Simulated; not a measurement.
# H vacancy in AlH₃: how the atoms around it move

An H vacancy in AlH₃, a crystal with space group R3̄c: charge state +1, in a supercell of 63 atoms. The atoms were relaxed with PBEsol.

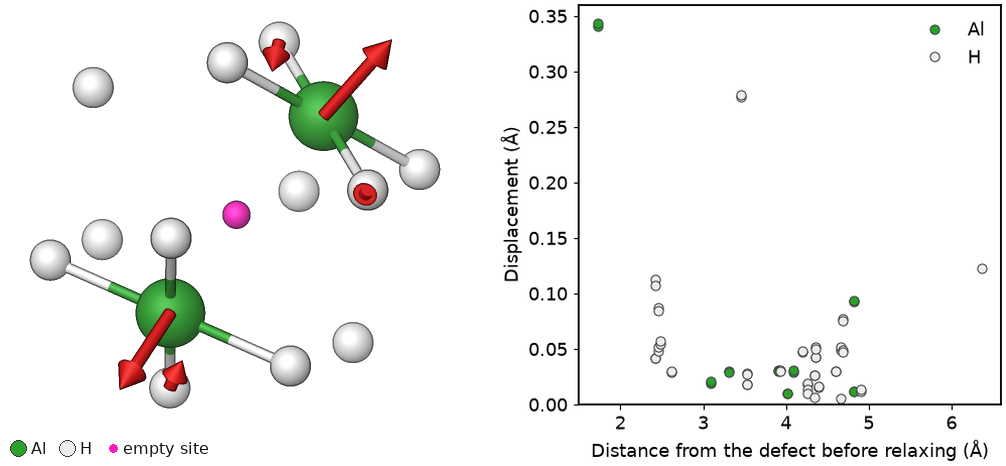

Left: the surroundings of the defect before relaxing, with arrows 4 times as long as the displacements. Right: how far each atom moves.

The nearest neighbours of the empty site are two Al. Their distance from it grows from 1.72 to 2.07 Å on average. The largest displacement is 0.34 Å; beyond 4.3 Å, half the shortest distance between a defect and its periodic image, no atom moves by more than 0.13 Å.

Cost of the run (relaxation of atoms, PBEsol, Al16H47, 63 atoms, charge +1, k-mesh 1×1×1, cutoff 420 eV): 12 s of wall time on 4 threads of Arm Neoverse V1, shared host.
